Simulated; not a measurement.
# AgOF: what a guessed cell relaxes into

The task: take a trial cell of AgOF to zero force and stress.

Method: DFT PBE, scalar-relativistic, plane waves, PAW.

### 1 The starting structure

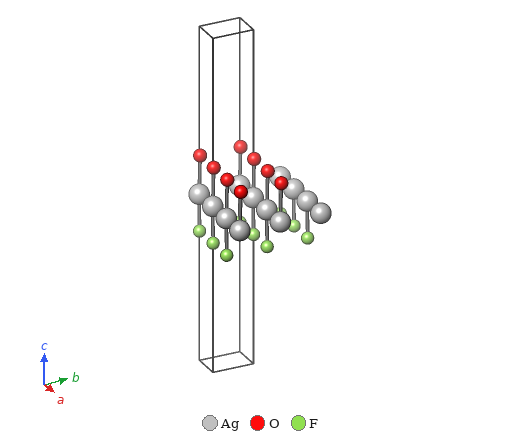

Start, viewed slightly off an axis; silver light grey, oxygen red, fluorine green. 3×2×1 cells are drawn.

Structure file:

```
Ag O F
1.0
     3.11748    0.00000    0.00000
    -1.55770    2.70042    0.00000
     0.00000    0.00000   19.00000
Ag O F
1 1 1
Direct
  0.99563 0.99563 0.49716
  0.99717 0.01930 0.61234
  0.01930 0.99717 0.38766
```

A structure generator made this guess: Janus sheet modelled on a layer of AgF2. Its size is a rough estimate.

It is a sheet, periodic along a and b, with vacuum along c; volumes and pressures of the box carry no meaning, and space groups named for it are those of the box.

### 2 Probe: one point on a coarse mesh

input.yaml

```yaml
crystal:
  lattice:
    - [3.11748424, 0.0, 0.0]
    - [-1.55770444, 2.70042015, 0.0]
    - [0.0, 0.0, 19.0]
  atoms:
    - { symbol: Ag, position: [0.995626, 0.995626, 0.49715789] }
    - { symbol: O, position: [0.9971715, 0.0192955, 0.61233942] }
    - { symbol: F, position: [0.0192955, 0.9971715, 0.38766058] }
  periodic: [true, true, false]
basis:
  ecutwfc: 420
kpoints:
  mp_grid: { grid: [6, 6, 1] }
hamiltonian:
  xc: pbe
scf:
  occupations: { method: gaussian, width: 0.1 }
  lower_state_search: "off"
output:
  forces: true
  stress: true
  eigenvalues: true
```

On the command line:

```bash
$ dft run input.yaml --threads 1 --pin off --max-ram 2560MiB --backend cpu --events-out ev --progress --plain --runs-dir out
```

The program printed, shortened:

```text
[...]
SCF converged after 10 iterations
Free energy (F): -8959.097213 eV
[...]
E sigma→0 (E₀):  -8959.075442 eV
Entropy (-TS):   -0.043542 eV (-14.514 meV/atom)
Fermi energy:    -9.940157 eV
[...]
--- Forces (eV/Å), atoms counted from 1 ---
  atom   1  Ag     0.04177791     0.12484430     0.44659219
  atom   2  O      0.01509470    -0.09318716    -2.29652156
  atom   3  F     -0.05689047    -0.03164833     1.84992924
[...]
--- 2D stress c σ (N/m, compression-positive) ---
       -2.465301       0.007775       0.000000
        0.007775      -2.459176       0.000000
        0.000000       0.000000       0.000000
  P = ½ c Tr σ = -2.4622 N/m
--- Band table (eV; the first three rows and the last of 20) ---
  k-point 0: bands = ["-100.9726", "-64.5136", "-64.3546", "-64.3541", "-29.7448", "-25.7978", "-14.3521", "-13.2450", "-13.2426", "-13.1637", "-12.7798", "-12.7702", "-11.5110", "-10.0561", "-10.0551", "-9.5960", "-9.5951", "-7.1811", "-2.6223", "-0.8987"]
[...]
```

Wall time 19 s (1 thread of Arm Neoverse N1, shared host); peak memory 0.45 GiB.

From the probe: largest force 2.30 eV/Å, gap on this mesh none (metal). A cheap, loose relaxation comes first.

### 3 Spin check on a coarse mesh

Edit input.yaml of step 2 so:

```diff
@@ -6,3 +6,3 @@
   atoms:
-    - { symbol: Ag, position: [0.995626, 0.995626, 0.49715789] }
+    - { symbol: Ag, position: [0.995626, 0.995626, 0.49715789], spin: 1.0 }
     - { symbol: O, position: [0.9971715, 0.0192955, 0.61233942] }
@@ -23 +23,4 @@
   eigenvalues: true
+  populations: true
+magnetization:
+  spin_polarized: true
```

On the command line:

```bash
$ dft run input.yaml --threads 1 --pin off --max-ram 2560MiB --backend cpu --events-out ev --progress --plain --runs-dir out
```

The program printed, shortened:

```text
[...]
SCF converged after 28 iterations
an eigenvalue changed by more than its tolerance at an iteration that met the thresholds in force, so the SCF went on 1 time: the last check found none over its tolerance
Magnetization: 2.0000 μB (17.0000 up, 15.0000 down)
Absolute magnetization: 2.0922 μB (∫|ρ↑−ρ↓|, with the PAW one-centre terms)
[...]
        0.001491      -1.719969       0.000000
        0.000000       0.000000       0.000000
  P = ½ c Tr σ = -1.7201 N/m
--- Band table (eV; the first three rows and the last of 40) ---
[... band rows left out ...]
[...]
  ° read free of the cell's end (the report's vacuum.weakly_bound_levels)
--- Löwdin populations: 3 sites ---
  site symbol       q [e]    m [muB]
     0     Ag     18.2638     0.2036
     1      O      6.2564     1.5007
     2      F      7.3677     0.3178
  spilling = 0.003507 (of n_electrons = 32.000000)
```

It took 93 s on 1 thread of Arm Neoverse N1, shared host; peak memory 0.55 GiB.

Per atom:

```csv
atom,moment in the atom's sphere (μB),Löwdin electrons
Ag1,0.22,18.26
O2,1.35,6.26
F3,0.30,7.37
```

The same cell is solved with trial moments on Ag. The largest site moment that stays is 1.35 μB and the cell's total 2.00 μB. The workflow keeps spin only above 0.25 μB on a site, so spin is kept from here on.

[end of part 1 of 3]
